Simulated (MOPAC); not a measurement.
# C5H7N (2-methyl-1H-pyrrole) at PM6

Aim: a geometry optimisation of C5H7N (2-methyl-1H-pyrrole). 

The calculation is run with MOPAC 23.2.5.

4 further runs of the same task are left out: 4 set aside as unsound or not needed.

**Measured values to compare with.**

CRC Handbook of Chemistry and Physics quotes, for the gas at 298.15 K: heat of formation 17.7 kcal/mol.

The results are compared with them further down.

### 1 The molecule

The species is C5H7N (13 atoms), meant as a singlet with charge 0. SMILES: `Cc1ccc[nH]1`. All atoms were displaced at random from a relaxed shape. The run starts from this shape.

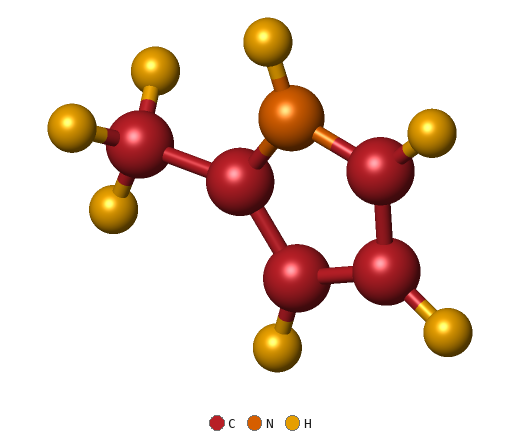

Viewed from a chosen angle; carbon red, nitrogen orange, hydrogen amber.

### 2 A structure relaxation at PM6

Contents of run.mop:

```
PM6 MULLIK DISP GNORM=0.02 GRADIENTS CYCLES=300 AUX(PRECISION=6) THREADS=1
C5H7N optimise

C     -0.358713    -0.742376     1.746166
C     -0.036898    -0.219931     0.387465
C      0.937779    -0.575307    -0.508883
C      0.807166     0.267898    -1.654855
C     -0.244164     1.094361    -1.413037
N     -0.737889     0.802021    -0.173782
H      0.345827    -1.533396     1.979137
H     -1.367551    -1.132293     1.790549
H     -0.247006     0.023336     2.520571
H      1.683433    -1.349508    -0.366669
H      1.404057     0.248814    -2.549586
H     -0.677198     1.878959    -2.019815
H     -1.520089     1.271019     0.255261
```

The run is started by

```bash
mopac run.mop
```

run.out:

```text
MOPAC v23.2.5
PM6 CALCULATION RESULTS
[...]
 *  GNORM      - EXIT WHEN GRADIENT NORM DROPS BELOW 0.020
[...]
           Empirical Formula: C5 H7 N  =    13 atoms
      MOLECULAR POINT GROUP   :   Cs
[...]
 CYCLE:     1 TIME:   0.005 TIME LEFT:  2.00D  GRAD.:   137.114 HEAT:  20.07484
[...]
 CYCLE:    45 TIME:   0.003 TIME LEFT:  2.00D  GRAD.:     0.085 HEAT:  15.53641
[...]
     SCF FIELD WAS ACHIEVED
[...]
                              SUM =         15.53641 KCAL/MOL = FINAL HEAT OF FORMATION
          TOTAL ENERGY            =       -886.76074 EV
          ELECTRONIC ENERGY       =      -3648.11388 EV
          CORE-CORE REPULSION     =       2761.35314 EV
          COSMO AREA              =        124.01 SQUARE ANGSTROMS
          COSMO VOLUME            =        111.61 CUBIC ANGSTROMS
          GRADIENT NORM           =          0.08472          =       0.02350 PER ATOM
          IONIZATION POTENTIAL    =          8.549331 EV
          HOMO LUMO ENERGIES (EV) =         -8.549  1.303
          NO. OF FILLED LEVELS    =         16
          MOLECULAR WEIGHT        =         81.1170         POINT GROUP:  Cs
[...]
                             CARTESIAN COORDINATES
   1    C       -0.343660335    -0.752794498     1.746315690
   2    C       -0.033774529    -0.218030045     0.403662204
   3    C        0.954450251    -0.582879787    -0.511224193
   4    C        0.815598412     0.254124622    -1.659143025
   5    C       -0.251822614     1.118351030    -1.435453343
   6    N       -0.777626626     0.829815659    -0.164950954
   7    H        0.340677538    -1.574621660     2.009046794
   8    H       -1.364208535    -1.157968163     1.804469916
   9    H       -0.238360473     0.012044651     2.529412604
  10    H        1.687822746    -1.350713241    -0.384845597
  11    H        1.431302521     0.214431731    -2.534418821
  12    H       -0.657396037     1.885947901    -2.063914983
  13    H       -1.553195777     1.294471685     0.260614030
[...]
              NET ATOMIC CHARGES AND DIPOLE CONTRIBUTIONS
  ATOM NO.   TYPE          CHARGE      No. of ELECS.   s-Pop       p-Pop
    1          C          -0.483450        4.4834     1.07696     3.40649
    2          C           0.093421        3.9066     1.07707     2.82951
    3          C          -0.278594        4.2786     1.10052     3.17807
    4          C          -0.184349        4.1843     1.09871     3.08564
    5          C          -0.160818        4.1608     1.10222     3.05860
    6          N          -0.218091        5.2181     1.43557     3.78252
    7          H           0.175499        0.8245     0.82450
    8          H           0.164319        0.8357     0.83568
    9          H           0.164599        0.8354     0.83540
   10          H           0.160523        0.8395     0.83948
   11          H           0.152243        0.8478     0.84776
   12          H           0.159026        0.8410     0.84097
[...]
 DIPOLE           X         Y         Z       TOTAL
 POINT-CHG.    -1.247     0.386     1.272     1.822
 HYBRID        -0.531     0.280     0.352     0.696
 SUM           -1.777     0.666     1.624     2.498
[...]
 * JOB ENDED NORMALLY *
[...]
```

Run time: 0.16 s. Hardware: 1 thread of Arm Neoverse N1, shared host.

Steps, from the record of the run:

```csv
step,energy from the first frame kept (eV),largest force (eV/Å)
0,0.0000,3.4008
2,-0.0596,2.8731
4,-0.1801,0.9330
6,-0.1899,0.4978
8,-0.1931,0.3782
10,-0.1949,0.2235
12,-0.1959,0.1240
14,-0.1963,0.0561
16,-0.1965,0.0628
18,-0.1967,0.0167
20,-0.1968,0.0170
22,-0.1968,0.0088
24,-0.1968,0.0023
26,-0.1968,0.0029
28,-0.1968,0.0029
30,-0.1968,0.0022
32,-0.1968,0.0009
34,-0.1968,0.0008
36,-0.1968,0.0009
38,-0.1968,0.0008
40,-0.1968,0.0011
42,-0.1968,0.0027
44,-0.1968,0.0022
```

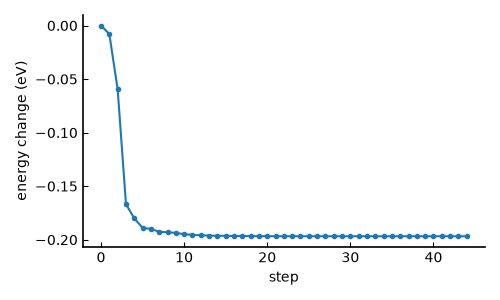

Energy along the run.

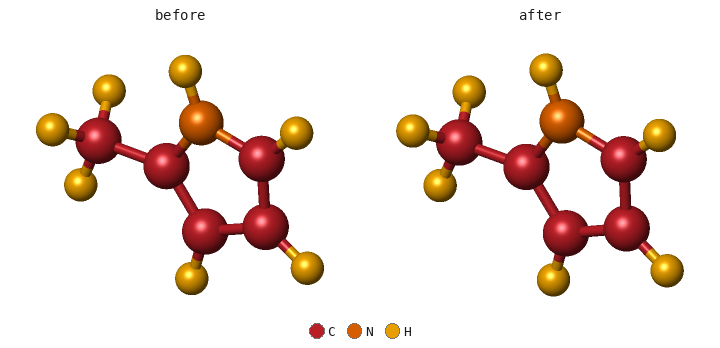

Before and after, at one scale.

After the run. Bond lengths: C1–C2 1.478 Å, C2–C3 1.395 Å, C3–C4 1.427 Å, C4–C5 1.392 Å, C2–N6 1.405 Å, C5–N6 1.405 Å, C1–H7 1.101 Å, C1–H8 1.100 Å, C1–H9 1.100 Å, C3–H10 1.069 Å, C4–H11 1.071 Å, C5–H12 1.072 Å, N6–H13 0.999 Å. Some angles: C1–C2–C3 130.5°, C1–C2–N6 121.8°, C3–C2–N6 107.7°, C2–C3–C4 107.8°, C3–C4–C5 108.0°, C4–C5–N6 107.8°, C2–N6–C5 108.7°, C2–C1–H7 110.9°, C2–C1–H8 112.1°, C2–C1–H9 112.0°.

### 3 Results

At PM6:

| quantity | value |
| --- | --- |
| total energy at the end | -32.58786 Eh |
| dipole moment | 2.50 D |
| HOMO energy | -8.55 eV |
| LUMO energy | 1.30 eV |
| HOMO–LUMO gap | 9.85 eV |
| heat of formation | 15.5 kcal/mol |

**Reading.** At the final geometry: Bond lengths: C1–C2 1.478 Å, C2–C3 1.395 Å, C3–C4 1.427 Å, C4–C5 1.392 Å, C2–N6 1.405 Å, C5–N6 1.405 Å, C1–H7 1.101 Å, C1–H8 1.100 Å, C1–H9 1.100 Å, C3–H10 1.069 Å, C4–H11 1.071 Å, C5–H12 1.072 Å, N6–H13 0.999 Å. Some angles: C1–C2–C3 130.5°, C1–C2–N6 121.8°, C3–C2–N6 107.7°, C2–C3–C4 107.8°, C3–C4–C5 108.0°, C4–C5–N6 107.8°, C2–N6–C5 108.7°, C2–C1–H7 110.9°, C2–C1–H8 112.1°, C2–C1–H9 112.0°. The optimisation took 44 steps and changed the energy by -0.197 eV. The measured heat of formation at 298 K is 17.7 kcal/mol (CRC Handbook of Chemistry and Physics); the method is off by -2.2 kcal/mol.
